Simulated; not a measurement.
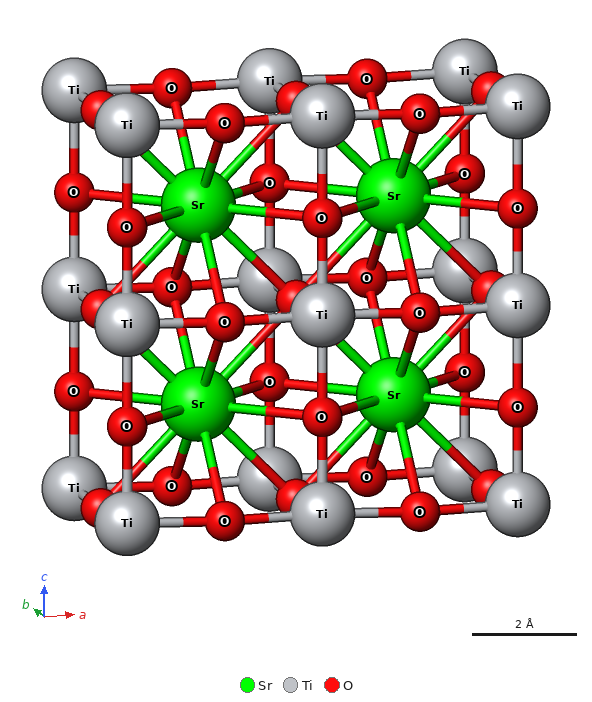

*The structure as given in the input (ball-and-stick view of the cell of the calculation, set on other vectors, repeated 2 × 1 × 2, seen slightly off an axis).*

SrTiO3: single-point calculation

The run: single-point calculation of SrTiO3 (P4mm, 5 atoms in the cell). Method and program: DFT PBE, scalar-relativistic, plane waves, PAW, no spin polarisation.

The structure derives from an entry of the Crystallography Open Database. Figures and captions count atoms from 1; the log counts them from 0 in places.

## The program's output
```
Engine: dft, x86_64-unknown-linux-gnu
Pseudopotentials: kind: paw
Pseudopotential: Sr, paw, valence charge 10, recommended cutoff 420 eV (normal), Sr.paw
Pseudopotential: Ti, paw, valence charge 12, recommended cutoff 420 eV (normal), Ti.paw
Pseudopotential: O, paw, valence charge 6, recommended cutoff 420 eV (normal), O.paw
Functional definition: PBE
  parameter kappa = 0.804
  parameter beta = 0.06672455060314922
  exchange = pbe_x(kappa = kappa, mu = beta*pi^2/3)
  correlation = pbe_c(beta = beta)
Crystal: 5 atoms, lattice volume = 59.560 Å³
Basis set: ecut = 420 eV, 1189 PW (Γ), exchange–correlation on 54×54×54 points (8 copies of the dense FFT grid, shifted against one another)
Bands: 25, of which v1, the nominal top of the filled ones, is band 20 counted from 1 (19 counted from 0)
Symmetry: 8 space group operations
Space group: P4mm (ITA 99), of the structure as read, at distance tolerance 3.9e-5 Å
k-points: 40 of 216 (time reversal used)
Non-local potential: Sr, projectors of the file, l = 0: 3, l = 1: 2, l = 2: 2
Non-local potential: Ti, projectors of the file, l = 0: 3, l = 1: 2, l = 2: 3, l = 3: 1
Non-local potential: O, projectors of the file, l = 0: 2, l = 1: 2, l = 2: 1
PAW form: soft (Blöchl's): semilocal exchange-correlation on the pseudo side does not see the compensation charge
PAW one-centre angular grid: Sr, 110 points (default); XC on 64 Gauss nodes
PAW one-centre angular grid: Ti, 590 points (default); XC on 64 Gauss nodes
PAW one-centre angular grid: O, 110 points (default); XC on 64 Gauss nodes
Initial density: superposition of atomic densities (neutral atoms: chi_scale 0, normalization atom), corrected by the library's trained network
Initial wavefunctions: pseudopotential atomic-orbital guess
Functional: x = pbe(κ = 0.804, μ = 0.2195149727645171), c = pbe(β = 0.06672455060314922)
SCF iter   1: F=—  HF=-7754.462966 eV  |F-HF|=—  |Δ(HF+E_count)|=         —  Δρ=2.03e-3  dr2=1.46e-3  ethr=1.77e-3  ⟨swp⟩=7.1  Hψ=5217  notcnv=0
preconditioner: auto → Resta (q_TF=auto, 2.553 Å⁻¹)  ε∞=5.6  [insulator: Δε(μ)=1.872 eV  Ē_g=12.270 eV  σ=0.050 eV  W_gap=1.00  n_scr=18 (ndim 8)  ℏωp=26.4 eV  f_vac=0.000  D(μ)=0.00/eV (n_scr^D=0)  ε∞_Penn≈5.6]
SCF iter   2: F=—  HF=-7754.465262 eV  |F-HF|=—  |Δ(HF+E_count)|=   2.30e-3  Δρ=9.56e-4  dr2=2.50e-4  ethr=3.64e-6  ⟨swp⟩=3.1  Hψ=2079  notcnv=0  defer=1
SCF iter   3: F=—  HF=-7754.465386 eV  |F-HF|=—  |Δ(HF+E_count)|=   1.24e-4  Δρ=2.15e-4  dr2=2.10e-5  ethr=6.26e-7  ⟨swp⟩=2.5  Hψ=1324  notcnv=0  defer=1
SCF iter   4: F=—  HF=-7754.465842 eV  |F-HF|=—  |Δ(HF+E_count)|=   4.56e-4  Δρ=4.43e-5  dr2=1.68e-6  ethr=5.25e-8  ⟨swp⟩=2.0  Hψ=1693  notcnv=0  defer=1
SCF iter   5: F=—  HF=-7754.465842 eV  |F-HF|=—  |Δ(HF+E_count)|=   1.62e-7  Δρ=1.91e-5  dr2=4.04e-7  ethr=4.20e-9  ⟨swp⟩=2.2  Hψ=1417  notcnv=0  defer=1
SCF iter   6: F=-7754.465842 eV  HF=-7754.465842 eV  |F-HF|=1.88e-8  |Δ(HF+E_count)|=   7.94e-8  Δρ=4.72e-6  dr2=2.72e-8  ethr=2.50e-10  ⟨swp⟩=8.9  Hψ=4857  notcnv=0
SCF 1 converged in 6 iterations: F = -7754.465842 eV  dr2 = 2.72e-8
  greatest PAW one-centre occupation: 0.999 electrons in one spin orbital (limit 2), on the Ti atom at site 1 (counted from 0), in its partial waves of l = 0
SCF converged after 6 iterations
Free energy (F): -7754.465842 eV
Harris-Foulkes:  -7754.465842 eV  (|F-HF|=1.88e-8)
Internal energy: -7754.465842 eV  (E = F + TS)
E sigma→0 (E₀):  -7754.465842 eV
Fermi energy:    10.944182 eV
--- Per-component energies (eV) ---
  E_band       = -204.814748
  E_kinetic    = 1048.629864
  E_local      = -2385.482967  (includes V_loc(G=0)·N_el)
  E_nonlocal   = 348.076141
  E_hartree    = 835.452692
  E_xc         = -496.689011
  E_vxc        = -572.549430  (∫ρ·V_xc dr)
  E_paw        = -4213.791236  (= ΣΔE_a)
  E_vpaw       = -314.397938  (= ΣTr[D̂ρ^β])
  E_aug_tail   = 0.007545  (compensation charges beyond the density's cutoff)
  E_ewald      = -2890.668870
  E_smearing   = -0.000000  (= −TS)
  E_closure    = -0.000000  (closes the sum)
  Σ components = -7754.465842   (vs F -7754.465842, Δ=0.00e0)
--- Forces (eV/Å), atoms counted from 1 ---
  atom   1  Sr     0.00000000     0.14945082     0.00000000
  atom   2  Ti     0.00000000    -0.10949441     0.00000000
  atom   3  O     -0.00000000    -0.00991958     0.00000000
  atom   4  O      0.00000000    -0.02013496     0.00000000
  atom   5  O     -0.00000000    -0.00991958     0.00000000
  max |Σ_I F_I| component: 1.77e-5 eV/Å
--- Stress (GPa, compression-positive) ---
        4.306444      -0.000000       0.000000
       -0.000000       4.714383       0.000000
        0.000000       0.000000       4.306444
  P = ⅓ Tr σ = 4.4424 GPa (44.424 kbar)
--- Band table (eV; the first three rows and the last of 40) ---
  k-point 0: bands = ["-46.3842", "-22.7274", "-22.6539", "-22.6467", "-22.6467", "-7.4249", "-6.4500", "-6.4336", "-4.7229", "-4.7229", "-4.7203", "7.1801", "7.1801", "7.1855", "8.7974", "8.7974", "8.8191", "9.6164", "9.6164", "9.6176", "11.8894", "11.9426", "11.9426", "14.3583", "14.3856"]
  k-point 1: bands = ["-46.3838", "-22.7566", "-22.6547", "-22.6459", "-22.6275", "-7.4430", "-6.4386", "-6.4261", "-4.7111", "-4.7085", "-4.5511", "6.8313", "7.1625", "7.1684", "8.4464", "8.4754", "8.5990", "8.8930", "9.4568", "9.4842", "11.9819", "12.4589", "12.4734", "14.3839", "15.1049"]
  k-point 2: bands = ["-46.3832", "-22.8031", "-22.6529", "-22.6444", "-22.6042", "-7.5643", "-6.4165", "-6.2477", "-4.6872", "-4.6847", "-4.2671", "6.0874", "7.1429", "7.1518", "7.8123", "7.9166", "7.9704", "8.2030", "9.2848", "9.3140", "12.0642", "13.3848", "13.3889", "14.3891", "16.1269"]
  k-point 39: bands = ["-46.3803", "-22.7195", "-22.7110", "-22.7110", "-22.6650", "-6.0952", "-6.0736", "-6.0736", "-4.9888", "-4.9888", "-4.9859", "5.3778", "5.8364", "5.8506", "6.2660", "6.2660", "6.2800", "9.9810", "9.9810", "9.9990", "14.4839", "14.4885", "14.4885", "16.9389", "16.9728"]
--- Bader charges: 5 sites ---
  site symbol  charge [e]  shift [e]
     0     Sr      1.5910     0.0000
     1     Ti      2.2375     0.0041
     2      O     -1.2776     0.0013
     3      O     -1.2732     0.0014
     4      O     -1.2776     0.0013
  estimated error of the sums over rays = 3.8e-4 e
```

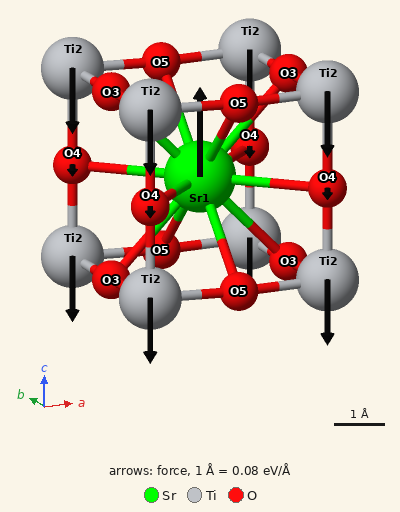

*Forces on the atoms as black arrows (ball-and-stick view of the cell of the calculation, set on other vectors, seen slightly off an axis; atoms are numbered from 1 in the order of the input); the smallest are left out.*

The largest act on Sr1 (0.15 eV/Å); Ti2 (0.11 eV/Å). The geometry is not a stationary point of this energy.

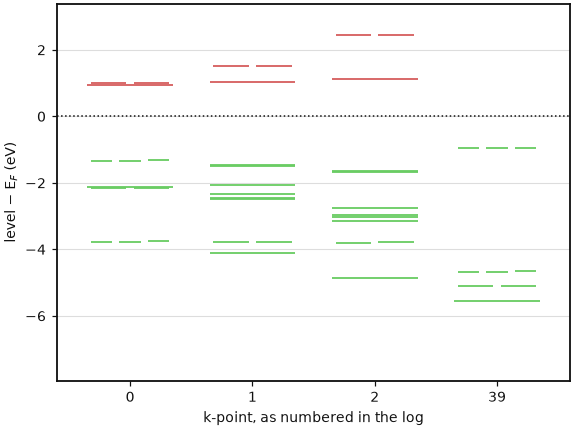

*Kohn–Sham levels near the Fermi level (dotted) at the few k-points that the log prints; levels within 0.02 eV of each other stand side by side.*

Among these points the highest filled and lowest empty levels are 1.89 eV apart, which is the gap on the mesh.

This output came from the following input.

## Input
```yaml
crystal:
  lattice:
    - [3.90528, 0.0, 0.0]
    - [0.0, 3.90528, 0.0]
    - [0.0, 0.0, 3.90528]
  atoms:
    - { symbol: Sr, position: [0.5, 0.5, 0.5] }
    - { symbol: Ti, position: [0.0, 0.0128031793, 0.0] }
    - { symbol: O, position: [0.5, 0.0, 0.0] }
    - { symbol: O, position: [0.0, 0.5, 0.0] }
    - { symbol: O, position: [0.0, 0.0, 0.5] }
basis:
  ecutwfc: 420
  fft_grid_basis: typed
kpoints:
  mp_grid: { grid: [6, 6, 6] }
hamiltonian:
  xc: pbe
scf:
  occupations: { method: gaussian, width: 0.05 }
output:
  forces: true
  stress: true
  eigenvalues: true
  bader: true
  write_density: true
  volumetric_format: npy
```

Run as:
```bash
dft run input.yaml --threads 2 --pin off --max-ram 4096MiB --backend cpu --events-out ev --progress --plain --runs-dir out
```

## Results in brief

```tsv
quantity	value
outcome	converged
space group (tolerance 0.01 Å)	P4mm (99)
electrons treated	40
free energy	−7754.4658 eV
Fermi energy	10.944 eV
gap on the k-point mesh	1.89 eV
pressure	4.44 GPa
largest force (length of the vector)	0.149 eV/Å
hardware	2 threads of Intel Xeon @ 2.50GHz (Skylake/Cascade Lake), 32 GiB of memory available, shared host
wall time	34 s (CPU time 67 s)
peak memory	0.44 GiB
```
